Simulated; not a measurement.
# Magnetic order in a calculation of ZrCrF₆

ZrCrF₆ (space group Fm3̄m, No. 225). Collinear spins, PBEsol+U. Arrows show the moments; their direction in space is only a way to draw them. Other atoms are drawn small. Thin lines mark a cell that repeats in the calculation.

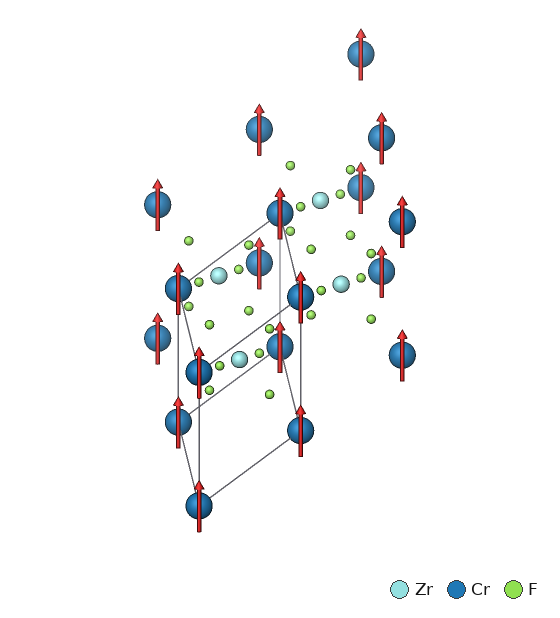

The Cr atoms carry 3.25 μB each, as the program attributes them to the atoms. The cell that ran holds one such atom, so the moments of all Cr atoms are parallel by construction. Whether this order is the lowest in energy takes runs of other orders to tell.

The run (SCF, PBEsol+U, spin-polarised, ZrCrF6, 8 atoms, k-mesh 6×6×6, cutoff 420 eV) took 13 s on 4 threads of Arm Neoverse V1, shared host.
